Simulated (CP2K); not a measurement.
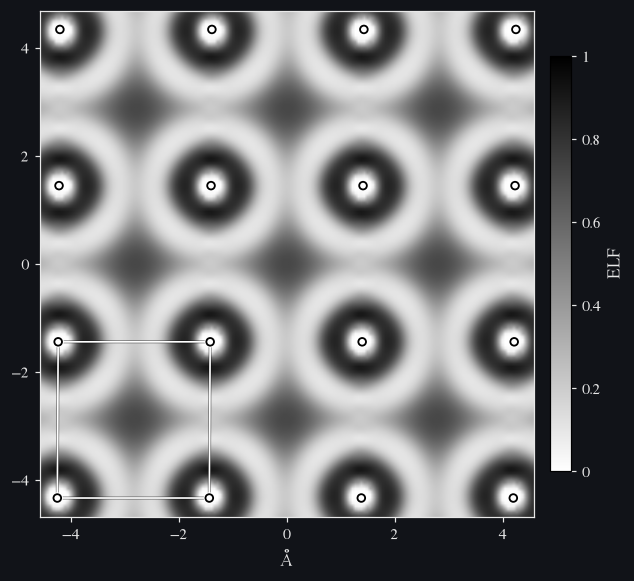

*Ti. ELF on the (011) plane of the conventional cell. Circles mark the nuclei in the plane (Ti).*

Space group P-1; changed on purpose from its base cell (cell strained at random at fixed volume); computed pressure about 4 GPa in this cell.

Method: Kohn-Sham DFT of a periodic cell, PBE, GTH-PBE with UZH-TZVP basis in CP2K.

Core electrons are replaced by pseudopotentials, and the valence fields are smoothed inside the atomic spheres.

```xyz
1
Lattice="-1.3711 2.4581 0.0000 -2.8498 0.0000 0.0000 -1.4176 0.7806 2.3884" Properties=species:S:1:pos:R:3 pbc="T T T"
Ti    0.0000    0.0000    0.0000
```

**What does the map show?**

- The plane passes through Ti nuclei.
- Ti–Ti (2.81 Å): the ELF is about 0.20 at the midpoint (no shared electron pair shows on this line).
- Ti–Ti (2.89 Å): the ELF is about 0.20 at the midpoint (no shared electron pair shows on this line).
- Ti–Ti (2.89 Å): the ELF is about 0.20 at the midpoint: no shared electron pair shows on this line.
- The ELF has a maximum of about 0.70 in the space between the atoms, 2.0 Å from six Ti atoms, on no atom or two-centre bond.
- The features right at Ti lie inside the core regions, where the map follows smoothed inner orbitals and isn't to be read closely.

The PBE single point behind this took 2.9 min of wall time on one thread of Arm Neoverse V1. Command: `OMP_NUM_THREADS=1 cp2k.psmp -i ti_scf.inp -o ti_scf.out`. The host was shared with other jobs, which can slow a run.
